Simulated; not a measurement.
# Do the potentials matter for GW? PbSe (Clausthalite) at Γ

How far do the atomic datasets move the G0W0 levels of PbSe (Clausthalite)?

Program: an electronic-structure code. Level of theory: G0W0 on PBE, plane waves, several kinds of atomic data. Results are calculated unless marked as measured.

### Step 1. Starting point

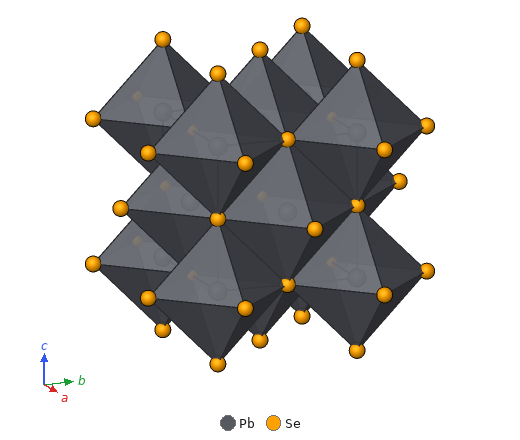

Start, viewed slightly off an axis; lead dark grey, selenium orange. This picture shows the conventional cell, with its axes. Some periodic images of atoms are drawn too.

Coordinates:

```cif
data_structure
_symmetry_space_group_name_H-M 'P 1'
_symmetry_Int_Tables_number 1
_cell_length_a 4.3284
_cell_length_b 4.3284
_cell_length_c 4.3284
_cell_angle_alpha 60.000
_cell_angle_beta 60.000
_cell_angle_gamma 60.000
_cell_volume 57.34
loop_
_atom_site_label
_atom_site_type_symbol
_atom_site_fract_x
_atom_site_fract_y
_atom_site_fract_z
_atom_site_occupancy
Pb1 Pb 0.00000 0.00000 0.00000 1
Se2 Se 0.50000 0.50000 0.50000 1
```

The cell and positions come from the Crystallography Open Database and are kept as given unless a step says otherwise. Spin-orbit coupling is left out unless a step names it.

### Step 2. PAW set soft_1 data

G0W0 replaces the xc potential by the self-energy, built once from these orbitals. Only a window of levels is corrected, while the sums run over the empty bands that the input names. This step takes PAW set soft_1 files.

This step: G0W0 on PBE, plane waves, PAW; PAW set soft_1.

input.yaml reads:

```yaml
crystal:
  lattice:
    - [0.0, 3.06065, 3.06065]
    - [3.06065, 0.0, 3.06065]
    - [3.06065, 3.06065, 0.0]
  atoms:
    - { symbol: Pb, position: [0.0, 0.0, 0.0] }
    - { symbol: Se, position: [0.5, 0.5, 0.5] }
kpoints:
  mp_grid: { grid: [4, 4, 4] }
hamiltonian:
  xc: pbe
  pseudopotentials: { kind: paw, paw: { folder: soft_1 } }
scf:
  occupations: { method: fixed }
gw:
  n_empty_bands: 239
  ecut_chi: 150.0
  qp_bands: [v6, c3]
  qp_kpoints: [[0, 0, 0]]
  screening: { model: contour_deformation }
```

On the command line:

```
$ dft run input.yaml --threads 2 --pin off --max-ram 73728MiB --backend cuda --events-out ev --progress --plain --runs-dir out --devices 1 --max-vram 13GiB
```

Numbers of over 12 decimals in the logs are rounded to 6 here.

The program printed:

```text
GPUs: using 1 of 1 available (devices: 1).
Engine: dft, x86_64-unknown-linux-gnu
Pseudopotentials: kind: paw
Pseudopotential: Pb, paw, valence charge 14, recommended cutoff 420 eV (normal), soft_1/Pb.paw
Pseudopotential: Se, paw, valence charge 16, recommended cutoff 420 eV (normal), soft_1/Se.paw
Functional definition: PBE
  parameter kappa = 0.804
  parameter beta = 0.066725
  exchange = pbe_x(kappa = kappa, mu = beta*pi^2/3)
  correlation = pbe_c(beta = beta)
device memory: the entry about to start is reckoned to put 0.7 GiB on a device that reports 44.3 GiB free (of which the cap on the GPU budget leaves the run 13.0 GiB)
GPU FFT provider: cuFFT
GPU libraries: cuBLAS 13.8.2, cuFFT 12.4.0, cuSOLVER 12.3.4
Crystal: 2 atoms, lattice volume = 57.342 Å³
Basis set: ecut = 420 eV, 1139 PW (Γ)
Bands: 19, of which v1, the nominal top of the filled ones, is band 15 counted from 1 (14 counted from 0)
Symmetry: 48 space group operations
Space group: Fm-3m (ITA 225), of the structure as read, at distance tolerance 3.9e-5 Å
k-points: 8 of 64
Non-local potential: Pb, projectors of the file, l = 0: 2, l = 1: 2, l = 2: 2, l = 3: 1
Non-local potential: Se, projectors of the file, l = 0: 2, l = 1: 2, l = 2: 3, l = 3: 1
PAW form: soft (Blöchl's): semilocal exchange-correlation on the pseudo side does not see the compensation charge
PAW one-centre angular grid: Pb, 590 points (default); XC on 64 Gauss nodes
PAW one-centre angular grid: Se, 590 points (default); XC on 64 Gauss nodes
Initial density: superposition of atomic densities (chi_scale 0.1, normalization cell, long waves kept (reshape's long-wave potential 0.00 eV rms))
Initial wavefunctions: pseudopotential atomic-orbital guess
GPU buffer pool allocated for 27000 grid points (all kernels)
GPU transforms: local potential and band sums: pruned to the plane-wave sphere, on 30×30×30
Functional: x = pbe(κ = 0.804, μ = 0.219515), c = pbe(β = 0.066725)
SCF iter   1: F=—  HF=-17379.111915 eV  |F-HF|=—  |Δ(HF+E_count)|=         —  Δρ=2.11e-2  dr2=4.02e-1  ethr=3.10e-3  ⟨swp⟩=5.1  Hψ=627  notcnv=0  defer=11
preconditioner: auto → none  [insulator: Δε(μ)=0.450 eV  Ē_g=15.276 eV  n_scr=14 (ndim 8)  ℏωp=21.9 eV  f_vac=0.000  ε∞_Penn≈3.1]
SCF iter   2: F=—  HF=-17379.029610 eV  |F-HF|=—  |Δ(HF+E_count)|=   8.23e-2  Δρ=9.16e-3  dr2=4.60e-2  ethr=1.34e-3  ⟨swp⟩=2.5  Hψ=265  notcnv=0  defer=8
SCF iter   3: F=—  HF=-17379.021256 eV  |F-HF|=—  |Δ(HF+E_count)|=   8.35e-3  Δρ=4.28e-3  dr2=1.00e-2  ethr=1.53e-4  ⟨swp⟩=2.6  Hψ=306  notcnv=0  defer=11
SCF iter   4: F=—  HF=-17379.022050 eV  |F-HF|=—  |Δ(HF+E_count)|=   7.93e-4  Δρ=1.93e-3  dr2=2.08e-3  ethr=3.35e-5  ⟨swp⟩=2.9  Hψ=282  notcnv=0  defer=11
SCF iter   5: F=—  HF=-17379.022166 eV  |F-HF|=—  |Δ(HF+E_count)|=   1.16e-4  Δρ=4.11e-4  dr2=1.00e-4  ethr=6.93e-6  ⟨swp⟩=2.9  Hψ=264  notcnv=0  defer=11
SCF iter   6: F=—  HF=-17379.022192 eV  |F-HF|=—  |Δ(HF+E_count)|=   2.57e-5  Δρ=5.41e-5  dr2=1.46e-6  ethr=3.33e-7  ⟨swp⟩=2.0  Hψ=194  notcnv=0  defer=7
SCF iter   7: F=-17379.022192 eV  HF=-17379.022192 eV  |F-HF|=5.06e-9  |Δ(HF+E_count)|=   1.09e-7  Δρ=3.91e-6  dr2=7.74e-9  ethr=3.33e-10  ⟨swp⟩=4.5  Hψ=709  notcnv=0
SCF 1 converged in 7 iterations: F = -17379.022192 eV  dr2 = 7.74e-9
[...]
device memory: the entry about to start is reckoned to put 0.9 GiB on a device that reports 44.3 GiB free (of which the cap on the GPU budget leaves the run 13.0 GiB)
NSCF: frozen V_eff on 8 k-points
[...]
device memory: the entry about to start is reckoned to put 2.7 GiB on a device that reports 44.3 GiB free (of which the cap on the GPU budget leaves the run 13.0 GiB)
NSCF: frozen V_eff on 8 k-points
G₀W₀ screening: q 1/8
[... further progress lines ...]
device memory: the entry about to start is reckoned to put 0.3 GiB on a device that reports 44.2 GiB free (of which the cap on the GPU budget leaves the run 13.0 GiB)
NSCF: frozen V_eff on 1 k-points
SCF converged after 7 iterations
Free energy (F): -17379.022192 eV
Harris-Foulkes:  -17379.022192 eV  (|F-HF|=5.06e-9)
Internal energy: -17379.022192 eV  (E = F + TS)
E sigma→0 (E₀):  -17379.022192 eV
Fermi energy:    8.952970 eV
--- Per-component energies (eV) ---
  E_band       = -427.343176
  E_kinetic    = 402.954029
  E_local      = -3718.643125  (includes V_loc(G=0)·N_el)
  E_nonlocal   = -49.229056
  E_hartree    = 1810.553409
  E_xc         = -292.092382
  E_vxc        = -229.641175  (∫ρ·V_xc dr)
  E_paw        = -12520.857436  (= ΣΔE_a)
  E_vpaw       = -453.889519  (= ΣTr[D̂ρ^β])
  E_aug_tail   = -0.000372  (compensation charges beyond the density's cutoff)
  E_ewald      = -3011.707258
  E_smearing   = -0.000000  (= −TS)
  E_closure    = 0.000000  (closes the sum)
  Σ components = -17379.022192   (vs F -17379.022192, Δ=0.00e0)
--- Band table (eV; the first three rows and the last of 8) ---
  k-point 0: bands = [... 11 lower, 2.6486, 7.0751, 7.0751, 7.0751, 13.6708, 13.6708, 13.6708, 15.4792]
  k-point 1: bands = [... 11 lower, 1.3844, 7.2357, 7.2357, 7.9069, 11.1170, 11.8727, 11.8727, 15.4851]
  k-point 2: bands = [... 11 lower, 0.1519, 7.4827, 7.4827, 8.9530, 9.2475, 10.6578, 10.6578, 17.4956]
  k-point 7: bands = [... 11 lower, 0.9390, 4.7249, 4.7249, 8.1583, 10.8488, 13.9029, 13.9029, 16.6873]
--- G₀W₀: contour deformation, 8 samples at zero and on the imaginary axis and 3 off it, 64 q-points, 239 empty bands' worth ---
  eigenvalues of the whole cell's RPA ε∞ on this k-mesh (on a slab, of 1 + 4πα/V) = 108.0846, 108.0846, 108.0846; static W/v taken at q = 0 is 0.009252
  bands read: the sum over 254 bands ends inside a degenerate multiplet in 3 slots, whose members it reads at an even weight; the widest, k=1: bands 254 to 255 (counted from 1) at 1/2 each
  `?` marks the rows in doubt; gw_qp.tsv's column doubts and the gw_qp event give each row's grounds
    ik  band        ε_KS         Σx   Σc(E_QP)       V_xc       Z   E_QP_lin       E_QP  E_QP is
     0    10     -7.8786   -40.4987     6.3114   -32.2619  0.6658    -9.8101    -9.8041  root
     0    11     -4.6436   -22.6527     7.2280   -15.2688  0.5677    -4.8023    -4.7996  root ?
     0    12      2.6486   -20.1260     2.3543   -17.3353  0.7076     2.1759     2.2123  root ?
     0    13      7.0751   -16.8288     2.2130   -14.1877  0.6902     6.6110     6.6471  root ?
     0    14      7.0751   -16.8288     2.2130   -14.1877  0.6902     6.6110     6.6471  root ?
     0    15      7.0751   -16.8288     2.2130   -14.1877  0.6902     6.6110     6.6471  root ?
     0    16     13.6708    -8.5842    -4.9628   -13.4746  0.6902    13.5990    13.5985  root
     0    17     13.6708    -8.5842    -4.9628   -13.4746  0.6902    13.5990    13.5985  root
     0    18     13.6708    -8.5842    -4.9628   -13.4746  0.6902    13.5990    13.5985  root
```

The job ended after 9.6 s (1 × NVIDIA H100 80GB HBM3 (shared by 6 runs) with 2 threads of AMD EPYC 7R13 (Zen 3), shared host; peak memory 1.1 GiB).

Numbers from this step:

* bands summed: 254
* RPA ε∞ on this mesh (eigenvalues): 108.1, 108.1, 108.1
* plane waves in the screening matrix: 259
* q-points in the mesh: 64
* least direct G0W0 gap on the computed points: 6.951 eV

### Step 3. Hard PAW data

This step: G0W0 on PBE, plane waves, PAW.

input.yaml, as its differences from that of step 2:

```diff
@@ -12,3 +12,3 @@
   xc: pbe
-  pseudopotentials: { kind: paw, paw: { folder: soft_1 } }
+  pseudopotentials: { kind: paw, source: dft }
 scf:
```

The program printed:

```text
GPUs: using 1 of 1 available (devices: 1).
[...]
GPU FFT provider: cuFFT
GPU libraries: cuBLAS 13.8.2, cuFFT 12.4.0, cuSOLVER 12.3.4
Crystal: 2 atoms, lattice volume = 57.342 Å³
Basis set: ecut = 580 eV, 1837 PW (Γ)
Bands: 23, of which v1, the nominal top of the filled ones, is band 19 counted from 1 (18 counted from 0)
[... 1 set-up line left out ...]
[...]
k-points: 8 of 64
[...]
GPU buffer pool allocated for 46656 grid points (all kernels)
[...]
SCF iter   1: F=—  HF=-20763.380851 eV  |F-HF|=—  |Δ(HF+E_count)|=         —  Δρ=2.06e-2  dr2=3.12e-1  ethr=3.10e-3  ⟨swp⟩=4.0  Hψ=652  notcnv=0  defer=5
[...]
SCF iter   7: F=-20763.315257 eV  HF=-20763.315257 eV  |F-HF|=5.03e-9  |Δ(HF+E_count)|=   6.47e-7  Δρ=3.13e-6  dr2=3.08e-9  ethr=2.63e-10  ⟨swp⟩=5.1  Hψ=601  notcnv=0
SCF 1 converged in 7 iterations: F = -20763.315257 eV  dr2 = 3.08e-9
[...]
NSCF: frozen V_eff on 8 k-points
[...]
G₀W₀ screening: q 1/8
[... further progress lines ...]
[...]
SCF converged after 7 iterations
Free energy (F): -20763.315257 eV
[...]
Internal energy: -20763.315257 eV  (E = F + TS)
E sigma→0 (E₀):  -20763.315257 eV
Fermi energy:    10.537976 eV
[...]
--- Band table (eV; the first three rows and the last of 8) ---
  k-point 0: bands = [... 15 lower, 4.2329, 8.6555, 8.6555, 8.6555, 15.2557, 15.2557, 15.2557, 17.0586]
  k-point 1: bands = [... 15 lower, 2.9676, 8.8162, 8.8162, 9.4893, 12.7001, 13.4555, 13.4555, 17.0652]
  k-point 2: bands = [... 15 lower, 1.7349, 9.0633, 9.0633, 10.5380, 10.8285, 12.2401, 12.2401, 19.0776]
  k-point 7: bands = [... 15 lower, 2.5227, 6.3054, 6.3054, 9.7402, 12.4317, 15.4842, 15.4842, 18.2700]
[...]
0    14     -6.3011   -40.4730     6.6443   -32.2324  0.6638    -7.8769    -7.8974  root
     0    15     -3.0630   -22.6610     7.2750   -15.2742  0.5574    -3.1759    -3.1748  root ?
     0    16      4.2329   -20.1040     2.4390   -17.3151  0.7017     3.8622     3.8831  root
     0    17      8.6555   -16.8275     2.2085   -14.1858  0.6904     8.1824     8.2223  root ?
     0    18      8.6555   -16.8275     2.2085   -14.1858  0.6904     8.1824     8.2223  root ?
     0    19      8.6555   -16.8275     2.2085   -14.1858  0.6904     8.1824     8.2223  root ?
     0    20     15.2557    -8.5718    -4.9733   -13.4590  0.6897    15.1703    15.1696  root
     0    21     15.2557    -8.5718    -4.9733   -13.4590  0.6897    15.1703    15.1696  root
     0    22     15.2557    -8.5718    -4.9733   -13.4590  0.6897    15.1703    15.1696  root
```

Run time: 13 s. Hardware: 1 × NVIDIA H100 80GB HBM3 (shared by 6 runs) with 2 threads; peak memory 1.1 GiB.

This step gave:

| Property | Result |
| --- | --- |
| bands summed | 258 |
| RPA ε∞ on this mesh (eigenvalues) | 111.7, 111.7, 111.7 |
| plane waves in the screening matrix | 259 |
| q-points in the mesh | 64 |
| least direct G0W0 gap on the computed points | 6.947 eV |

### Step 4. Norm-conserving data

This step: G0W0 on PBE, plane waves, norm-conserving pseudopotentials.

input.yaml, as its differences from that of step 3:

```diff
@@ -12,3 +12,3 @@
   xc: pbe
-  pseudopotentials: { kind: paw, source: dft }
+  pseudopotentials: { kind: nc }
 scf:
```

The program printed:

```text
GPUs: using 1 of 1 available (devices: 1).
[...]
GPU FFT provider: cuFFT
GPU libraries: cuBLAS 13.8.2, cuFFT 12.4.0, cuSOLVER 12.3.4
Crystal: 2 atoms, lattice volume = 57.342 Å³
Basis set: ecut = 1170.089609 eV, 5161 PW (Γ)
Bands: 19, of which v1, the nominal top of the filled ones, is band 15 counted from 1 (14 counted from 0)
[... 1 set-up line left out ...]
[...]
k-points: 8 of 64
[...]
0    13      7.6197   -16.8110     2.2210   -14.1744  0.6902     7.1715     7.2042  root
     0    14      7.6197   -16.8110     2.2210   -14.1744  0.6902     7.1715     7.2042  root
     0    15      7.6197   -16.8110     2.2210   -14.1744  0.6902     7.1715     7.2042  root
     0    16     14.2019    -8.6227    -4.9414   -13.5234  0.6904    14.1613    14.1611  root
     0    17     14.2019    -8.6227    -4.9414   -13.5234  0.6904    14.1613    14.1611  root
     0    18     14.2019    -8.6227    -4.9414   -13.5234  0.6904    14.1613    14.1611  root
[key lines of the parts left out:]
SCF converged after 7 iterations
Free energy (F): -5201.773298 eV
Fermi energy:    9.495997 eV
```

It took 15 s on 1 × NVIDIA H100 80GB HBM3 (shared by 6 runs) with 2 threads; peak memory 1.3 GiB; 18 s of CPU time.

This step gave:

```
bands summed                                 : 254
RPA ε∞ on this mesh (eigenvalues)            : 110.1, 110.1, 110.1
plane waves in the screening matrix          : 259
least direct G0W0 gap on the computed points : 6.957 eV
```

### Step 5. All-electron data

This step: G0W0 on PBE, plane waves, all-electron datasets made for the crystal.

input.yaml, as its differences from that of step 4:

```diff
@@ -12,3 +12,3 @@
   xc: pbe
-  pseudopotentials: { kind: nc }
+  pseudopotentials: { kind: all_electron }
 scf:
```

The program printed:

```text
GPUs: using 1 of 1 available (devices: 1).
[...]
GPU FFT provider: cuFFT
GPU libraries: cuBLAS 13.8.2, cuFFT 12.4.0, cuSOLVER 12.3.4
Crystal: 2 atoms, lattice volume = 57.342 Å³
Basis set: ecut = 3630 eV, 28571 PW (Γ), exchange–correlation on 180×180×180 points (8 copies of the dense FFT grid, shifted against one another)
Bands: 70, of which v1, the nominal top of the filled ones, is band 58 counted from 1 (57 counted from 0)
[...]
0    57     16.5606   -16.8283     2.2102   -14.1944  0.6900    16.1007    16.1368  root ?
     0    58     16.5606   -16.8283     2.2102   -14.1944  0.6900    16.1007    16.1368  root ?
     0    59     23.1557    -8.5697    -4.9765   -13.4739  0.6915    23.0841    23.0835  root
     0    60     23.1557    -8.5697    -4.9765   -13.4739  0.6915    23.0841    23.0835  root
     0    61     23.1557    -8.5697    -4.9765   -13.4739  0.6915    23.0841    23.0835  root
[key lines of the parts left out:]
SCF converged after 8 iterations
Free energy (F): -634193.363725 eV
Fermi energy:    18.447028 eV
```

The job ended after 54 s (1 × NVIDIA H100 80GB HBM3 (shared by 6 runs) with 2 threads; peak memory 3.3 GiB; 78 s of CPU time).

Numbers from this step:

- bands summed: 297
- RPA ε∞ on this mesh (eigenvalues): 116.7, 116.7, 116.7
- plane waves in the screening matrix: 259
- least direct G0W0 gap on the computed points: 6.947 eV

### Step 6. The levels at Γ

PBE levels at Γ, in eV from the top filled level at Γ, which need not be the valence top:

```tsv
band	PAW set soft_1	hard PAW	norm-conserving	all-electron
v6	-14.954	-14.957	-14.939	-14.962
v5	-11.719	-11.719	-11.718	-11.716
v4	-4.426	-4.423	-4.434	-4.414
v3	0.000	0.000	0.000	0.000
v2	0.000	0.000	0.000	0.000
v1	0.000	0.000	0.000	0.000
c1	6.596	6.600	6.582	6.595
c2	6.596	6.600	6.582	6.595
c3	6.596	6.600	6.582	6.595
```

G0W0 levels at Γ, in eV from the top filled level at Γ, which need not be the valence top:

```tsv
band	PAW set soft_1	hard PAW	norm-conserving	all-electron
v6	-16.451	-16.120	-16.528	-16.094
v5	-11.447	-11.397	-11.431	-11.392
v4	-4.435	-4.339	-4.353	-4.328
v3	0.000	0.000	0.000	0.000
v2	0.000	0.000	0.000	0.000
v1	0.000	0.000	0.000	0.000
c1	6.951	6.947	6.957	6.947
c2	6.951	6.947	6.957	6.947
c3	6.951	6.947	6.957	6.947
```

Times are wall times on 1 × NVIDIA H100 80GB HBM3 (shared by 6 runs) with 2 threads of AMD EPYC 7R13 (Zen 3), shared host, good to a factor of about two.

```tsv
data	cutoff (eV)	plane waves	electrons	time	host memory (GiB)
PAW set soft_1	420	1139	30.0	9.6 s	1.1
hard PAW	580	1837	38.0	13 s	1.1
norm-conserving	1170	5161	30.0	15 s	1.3
all-electron	3630	28571	116.0	54 s	3.3
```

### Step 7. Results

```yaml
paw_set_soft_1: direct gap at Γ 6.95 eV (start 6.60 eV)
hard_paw: direct gap at Γ 6.95 eV (start 6.60 eV)
norm_conserving: direct gap at Γ 6.96 eV (start 6.58 eV)
all_electron: direct gap at Γ 6.95 eV (start 6.60 eV)
settings: 4×4×4 mesh, 239 empty bands, screening to 150 eV
```

Against the all-electron run, the direct G0W0 gap at Γ differs by +0.005 eV (PAW set soft_1), +0.001 eV (hard PAW) and +0.01 eV (norm-conserving), and the starting gap by +0.001, +0.01 and −0.01 eV. The largest difference in any level is −0.43 eV, for v6 on norm-conserving data. All runs share mesh, empty bands and screening cutoff, which are modest; harder data converge more slowly in bands, so part of the differences is basis error. Where an edge is built on 6p states of lead, bismuth or thallium, scalar-relativistic gaps usually stand too wide, by a few tenths to over one eV. On this mesh the RPA ε∞ passes 90, more than nearly any semiconductor shows; a coarse mesh does this where one point with a narrow direct gap carries much weight. The screening is then too strong, and the G0W0 gap should not be taken as the material's. The many-body steps are scalar-relativistic: spin-orbit coupling is not in them.

[Paths, hosts, dates, memory and timing lines, banners, echoed tables and standing remarks are left out of the program output.]

[Logs are printed without paths, hosts, clocks, repeated set-up lines and the standing remarks that a program may print on its own settings, such as how far it seeks lower states.]

[Runs of the session that timed out or met a known fault of the program may be left out.]

[Cells called generated may have been cut or substituted from an entry of the Crystallography Open Database or the Materials Project.]

[Hosts, paths, dates, database ids (printed as entryN), source tags and the programs' standing remarks are cut or masked in the printed files.]
